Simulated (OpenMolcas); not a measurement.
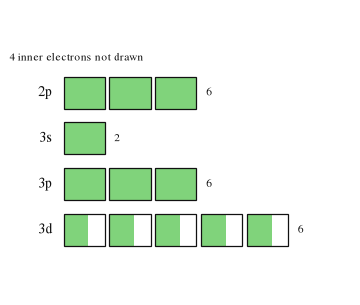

The outer shells of the leading configuration of the lowest level: a box for each of the 2l + 1 orbitals, shaded by the share of the shell that is filled, with the electron count at the right.

# Multiconfigurational calculation for Co³⁺ (part 1 of 2)

Co³⁺, among 8 point charges of −1.6 e at 1.87 Å, cube (Oh), whose field is part of the energies. Computed at this level: state-averaged CASSCF, active space 6 electrons in the shell 3d, basis ANO-RCC-VDZP, DKH2 scalar Hamiltonian, spin-orbit coupling by RASSI with atomic mean-field integrals (OpenMolcas).

### The input
```
&GATEWAY
Coord
1

Co 0.0 0.0 0.0
Basis=ANO-RCC-VDZP
Group=XYZ
NoMove
AngMom=0.0 0.0 0.0
AMFI
XField
4 Angstrom 0
1.079645 1.079645 1.079645 -1.600000
1.079645 1.079645 -1.079645 -1.600000
1.079645 -1.079645 1.079645 -1.600000
1.079645 -1.079645 -1.079645 -1.600000
&SEWARD
&RASSCF
FileOrb=start.orb
Symmetry=1
Spin=5
nActEl=6 0 0
Inactive=3 6
Ras2=5 0
CIRoot=5 5 1
SDav=5
CIMx=300
Iter=120 100
PrWF=0.3
OrbListing=Nothing
MaxOrb=0
>>> COPY $Project.JobIph JOB001
&RASSCF
FileOrb=start.orb
Symmetry=1
Spin=3
nActEl=6 0 0
Inactive=3 6
Ras2=5 0
CIRoot=45 45 1
SDav=45
CIMx=300
Iter=120 100
PrWF=0.3
OrbListing=Nothing
MaxOrb=0
>>> COPY $Project.JobIph JOB002
&RASSCF
FileOrb=start.orb
Symmetry=1
Spin=1
nActEl=6 0 0
Inactive=3 6
Ras2=5 0
CIRoot=50 50 1
SDav=50
CIMx=300
Iter=120 100
PrWF=0.3
OrbListing=Nothing
MaxOrb=0
>>> COPY $Project.JobIph JOB003
&RASSI
NrOfJobIphs=3 5 45 50
1 2 3 4 5
1 2 3 4 5 6 7 8 9 10 11 12 13 14 15 16 17 18 19 20 21 22 23 24 25 26 27
28 29 30 31 32 33 34 35 36 37 38 39 40 41 42 43 44 45
1 2 3 4 5 6 7 8 9 10 11 12 13 14 15 16 17 18 19 20 21 22 23 24 25 26 27
28 29 30 31 32 33 34 35 36 37 38 39 40 41 42 43 44 45 46 47 48 49 50
IphNames
JOB001
JOB002
JOB003
EJob
SpinOrbit
DIPRint=1.0
SOCoupling=1000.0
Subsets=2
Property=9
'ANGMOM' 1 'ANGMOM' 2 'ANGMOM' 3 'MLTPL  1' 1 'MLTPL  1' 2 'MLTPL  1' 3
'AMFI' 1 'AMFI' 2 'AMFI' 3
SOProperty=3
'ANGMOM' 1 'ANGMOM' 2 'ANGMOM' 3
```

The file start.orb holds starting orbitals from an earlier step. A driver script formed the levels outside the program, from RASSI's spin-orbit matrix and the active-space energies, averaged over the components of each term or state.

Hardware: 1 thread of Arm Neoverse V2, 24 GiB of memory available, shared host.

Run as:
```bash
OMP_NUM_THREADS=1 MOLCAS_MEM=1689 MOLCAS_PROJECT=a pymolcas a.inp > a.log  # once for each step of the input, in one work folder
```

### The program's output (extracts)
```
--- SEWARD ---
Basis set label: CO.ANO-RCC...5S4P2D1F.

      Electronic valence basis set:
      ------------------
      Associated Effective Charge  27.000000 au
      Associated Actual Charge     27.000000 au
      Nuclear Model: Point charge

      Shell  nPrim  nBasis  Cartesian Spherical Contaminant
         s      21       5        X
         p      15       4        X
         d      10       2                 X
         f       6       1                 X
                  Relativistic Douglas-Kroll-Hess integrals:
                    - DKH order of Hamiltonian: 2
                    - DKH order of Properties : 0
                  Atomic mean-field integrals
--- RASSCF ---
Wave function specifications:
      -----------------------------

      Number of closed shell electrons          18
      Number of electrons in active shells       6
      Max number of holes in RAS1 space          0
      Max nr of electrons in RAS3 space          0
      Number of inactive orbitals                9
      Number of active orbitals                  5
      Number of secondary orbitals              20
      Spin quantum number                      2.0
      State symmetry                             1
Orbital specifications:
      -----------------------

      Symmetry species                           1   2
                                                ag  au
      Frozen orbitals                            0   0
      Inactive orbitals                          3   6
      Active orbitals                            5   0
      RAS1 orbitals                              0   0
      RAS2 orbitals                              5   0
      RAS3 orbitals                              0   0
      Secondary orbitals                         7  13
      Deleted orbitals                           0   0
      Number of basis functions                 15  19
      Number of CSFs                             5
      Number of root(s) required                 5
      Iter CI   SX   CI       RASSCF       Energy    max ROT     max BLB   max BLB  Level Ln srch  Step   QN
          iter iter root      energy       change     param      element    value   shift minimum  type update
 Nr of preliminary CI iterations:   1
      Total energies have been shifted. Add                -1000.00 au
        1   1    5    0  -400.39125490    0.00E+00  -1.44E-01*   5  12 1  4.80E-01*  0.55   0.00    SX    NO
        2   1    5    0  -400.69315799   -3.02E-01* -2.29E-02    4  10 2  2.66E-01*  0.94   0.00    SX    NO
        3   1    5    0  -400.71398827   -2.08E-02*  1.06E-02    5  12 1  3.26E-02*  0.85   0.00    SX    NO
        4   1    5    0  -400.71528966   -1.30E-03* -1.58E-03    6  12 2  1.87E-02*  0.88   0.00    SX    NO
        5   1    4    0  -400.71539878   -1.09E-04* -8.96E-04    4  11 1  2.95E-03*  0.87   0.95    QN   YES
        6   1    4    0  -400.71540928   -1.05E-05*  2.94E-04    4  11 1  6.92E-04*  0.87   1.29    QN   YES
        7   1    4    0  -400.71540994   -6.63E-07*  3.99E-05    6  13 1 -1.13E-04*  0.87   1.04    QN   YES
        8   1    3    0  -400.71540995   -1.58E-08* -2.63E-05    6  13 1 -4.79E-05   0.87   1.57    QN   YES
        9   1    3    0  -400.71540996   -2.92E-09  -4.94E-07    5   8 2  3.91E-06   0.87   1.02    QN   YES
      Convergence after  9 iterations
       10   1    3    0  -400.71540996   -9.55E-12  -4.94E-07    4   7 2  1.02E-06   0.87   1.02    QN   YES
      Natural orbitals and occupation numbers for root  1
      sym 1:   1.000000   1.000000   1.000000   1.000000   2.000000
      Natural orbitals and occupation numbers for root  2
      sym 1:   1.000000   1.000000   2.000000   1.000000   1.000000
      Natural orbitals and occupation numbers for root  3
      sym 1:   1.000000   2.000000   1.000000   1.000000   1.000000
::    RASSCF root number  1 Total energy:  -1400.72585710
::    RASSCF root number  2 Total energy:  -1400.72585710
::    RASSCF root number  3 Total energy:  -1400.70844520
::    RASSCF root number  4 Total energy:  -1400.70844520
::    RASSCF root number  5 Total energy:  -1400.70844520
--- RASSCF ---
Wave function specifications:
      -----------------------------

      Number of closed shell electrons          18
      Number of electrons in active shells       6
      Max number of holes in RAS1 space          0
      Max nr of electrons in RAS3 space          0
      Number of inactive orbitals                9
      Number of active orbitals                  5
      Number of secondary orbitals              20
      Spin quantum number                      1.0
      State symmetry                             1
Orbital specifications:
      -----------------------

      Symmetry species                           1   2
                                                ag  au
      Frozen orbitals                            0   0
      Inactive orbitals                          3   6
      Active orbitals                            5   0
      RAS1 orbitals                              0   0
      RAS2 orbitals                              5   0
      RAS3 orbitals                              0   0
      Secondary orbitals                         7  13
      Deleted orbitals                           0   0
      Number of basis functions                 15  19
      Number of CSFs                            45
      Number of root(s) required                45
      Iter CI   SX   CI       RASSCF       Energy    max ROT     max BLB   max BLB  Level Ln srch  Step   QN
          iter iter root      energy       change     param      element    value   shift minimum  type update
 Nr of preliminary CI iterations:   1
      Total energies have been shifted. Add                -1000.00 au
        1   1    3    0  -400.53644100    0.00E+00   7.03E-03    4  11 1 -2.16E-02*  0.87   0.00    SX    NO
        2   1    5    0  -400.53719474   -7.54E-04* -1.10E-03    6  10 2 -1.44E-02*  0.85   0.00    SX    NO
        3   1    4    0  -400.53726079   -6.60E-05* -5.69E-04    4  11 1 -1.75E-03*  0.86   0.00    SX    NO
        4   1    4    0  -400.53726705   -6.26E-06* -9.39E-05    6  10 2 -1.24E-03*  0.85   0.00    SX    NO
        5   1    4    0  -400.53726767   -6.21E-07* -6.12E-05    4  11 1 -1.47E-04*  0.85   1.22    QN   YES
        6   1    3    0  -400.53726774   -7.14E-08* -3.15E-06    4  11 1  9.85E-06   0.85   0.98    QN   YES
        7   1    3    0  -400.53726774   -1.31E-10  -1.04E-06    4  11 1  2.03E-06   0.85   1.29    QN   YES
      Convergence after  7 iterations
        8   1    3    0  -400.53726774   -1.57E-11  -1.04E-06    6  13 1 -6.89E-07   0.85   1.29    QN   YES
      Natural orbitals and occupation numbers for root  1
      sym 1:   1.002624   1.003662   1.709644   0.413982   1.870088
      Natural orbitals and occupation numbers for root  2
      sym 1:   0.413663   1.002746   1.869715   1.003622   1.710254
      Natural orbitals and occupation numbers for root  3
      sym 1:   1.002819   1.003394   1.870405   0.414260   1.709121
::    RASSCF root number  1 Total energy:  -1400.61332802
::    RASSCF root number  2 Total energy:  -1400.61332802
::    RASSCF root number  3 Total energy:  -1400.61332802
::    RASSCF root number  4 Total energy:  -1400.60669629
::    RASSCF root number  5 Total energy:  -1400.60669629
::    RASSCF root number  6 Total energy:  -1400.59875539
::    RASSCF root number  7 Total energy:  -1400.59875539
::    RASSCF root number  8 Total energy:  -1400.59875539
::    RASSCF root number  9 Total energy:  -1400.59789017
::    RASSCF root number 10 Total energy:  -1400.59789017
::    RASSCF root number 11 Total energy:  -1400.59789017
::    RASSCF root number 12 Total energy:  -1400.58785627
::    RASSCF root number 13 Total energy:  -1400.58785627
::    RASSCF root number 14 Total energy:  -1400.58785627
::    RASSCF root number 15 Total energy:  -1400.58768575
::    RASSCF root number 16 Total energy:  -1400.58098293
::    RASSCF root number 17 Total energy:  -1400.58098293
::    RASSCF root number 18 Total energy:  -1400.58098293
::    RASSCF root number 19 Total energy:  -1400.57753148
::    RASSCF root number 20 Total energy:  -1400.57083684
::    RASSCF root number 21 Total energy:  -1400.57083684
::    RASSCF root number 22 Total energy:  -1400.57083684
::    RASSCF root number 23 Total energy:  -1400.57039801
::    RASSCF root number 24 Total energy:  -1400.57039801
::    RASSCF root number 25 Total energy:  -1400.56765994
::    RASSCF root number 26 Total energy:  -1400.56765994
::    RASSCF root number 27 Total energy:  -1400.56765994
::    RASSCF root number 28 Total energy:  -1400.55990049
::    RASSCF root number 29 Total energy:  -1400.55990049
::    RASSCF root number 30 Total energy:  -1400.55990049
--- RASSCF ---
Wave function specifications:
      -----------------------------

      Number of closed shell electrons          18
      Number of electrons in active shells       6
      Max number of holes in RAS1 space          0
      Max nr of electrons in RAS3 space          0
      Number of inactive orbitals                9
      Number of active orbitals                  5
      Number of secondary orbitals              20
      Spin quantum number                      0.0
      State symmetry                             1
Orbital specifications:
      -----------------------

      Symmetry species                           1   2
                                                ag  au
      Frozen orbitals                            0   0
      Inactive orbitals                          3   6
      Active orbitals                            5   0
      RAS1 orbitals                              0   0
      RAS2 orbitals                              5   0
      RAS3 orbitals                              0   0
      Secondary orbitals                         7  13
      Deleted orbitals                           0   0
      Number of basis functions                 15  19
      Number of CSFs                            50
      Number of root(s) required                50
      Iter CI   SX   CI       RASSCF       Energy    max ROT     max BLB   max BLB  Level Ln srch  Step   QN
          iter iter root      energy       change     param      element    value   shift minimum  type update
 Nr of preliminary CI iterations:   1
      Total energies have been shifted. Add                -1000.00 au
        1   1    3    0  -400.44860929    0.00E+00   3.52E-03    4  11 1 -1.08E-02*  0.85   0.00    SX    NO
        2   1    5    0  -400.44879675   -1.87E-04*  5.58E-04    5  12 2 -7.29E-03*  0.84   0.00    SX    NO
        3   1    4    0  -400.44881331   -1.66E-05*  2.91E-04    4  11 1 -8.92E-04*  0.85   0.00    SX    NO
        4   1    4    0  -400.44881487   -1.56E-06*  4.76E-05    5  12 2 -6.27E-04*  0.85   0.00    SX    NO
        5   1    3    0  -400.44881502   -1.52E-07*  3.02E-05    4  11 1 -7.61E-05   0.85   1.18    QN   YES
        6   1    3    0  -400.44881504   -1.71E-08* -6.33E-07    5   9 2  3.25E-06   0.85   1.00    QN   YES
        7   1    2    0  -400.44881504   -1.66E-11  -4.19E-07    5   9 2  7.96E-07   0.85   1.35    QN   YES
      Convergence after  7 iterations
        8   1    2    0  -400.44881504   -4.55E-13  -4.19E-07    5   9 2 -1.49E-07   0.85   1.35    QN   YES
      Natural orbitals and occupation numbers for root  1
      sym 1:   0.681928   1.669592   0.772162   1.143488   1.732830
      Natural orbitals and occupation numbers for root  2
      sym 1:   0.959556   1.732830   1.049791   0.588231   1.669592
      Natural orbitals and occupation numbers for root  3
      sym 1:   1.040756   1.910682   0.459924   0.969906   1.618732
::    RASSCF root number  1 Total energy:  -1400.55466193
::    RASSCF root number  2 Total energy:  -1400.55466193
::    RASSCF root number  3 Total energy:  -1400.55450072
::    RASSCF root number  4 Total energy:  -1400.55450072
::    RASSCF root number  5 Total energy:  -1400.55450072
::    RASSCF root number  6 Total energy:  -1400.54787585
::    RASSCF root number  7 Total energy:  -1400.54385460
::    RASSCF root number  8 Total energy:  -1400.54385460
::    RASSCF root number  9 Total energy:  -1400.54385460
::    RASSCF root number 10 Total energy:  -1400.54289166
::    RASSCF root number 11 Total energy:  -1400.54129904
::    RASSCF root number 12 Total energy:  -1400.54129904
::    RASSCF root number 13 Total energy:  -1400.54129904
::    RASSCF root number 14 Total energy:  -1400.53357693
::    RASSCF root number 15 Total energy:  -1400.53357693
::    RASSCF root number 16 Total energy:  -1400.53357693
::    RASSCF root number 17 Total energy:  -1400.52864088
::    RASSCF root number 18 Total energy:  -1400.52864088
::    RASSCF root number 19 Total energy:  -1400.51794846
::    RASSCF root number 20 Total energy:  -1400.51794846
::    RASSCF root number 21 Total energy:  -1400.51794846
::    RASSCF root number 22 Total energy:  -1400.51643617
::    RASSCF root number 23 Total energy:  -1400.49563365
::    RASSCF root number 24 Total energy:  -1400.49563365
::    RASSCF root number 25 Total energy:  -1400.49263615
::    RASSCF root number 26 Total energy:  -1400.48040485
::    RASSCF root number 27 Total energy:  -1400.48040485
::    RASSCF root number 28 Total energy:  -1400.48040485
::    RASSCF root number 29 Total energy:  -1400.45142821
::    RASSCF root number 30 Total energy:  -1400.45142821
```

(Continued in part 2.) Outcome of the run: converged.

Run time: the OpenMolcas run behind this took 22 s of wall time on one thread of Arm Neoverse V2. The machine was shared with other jobs, which can slow a run.
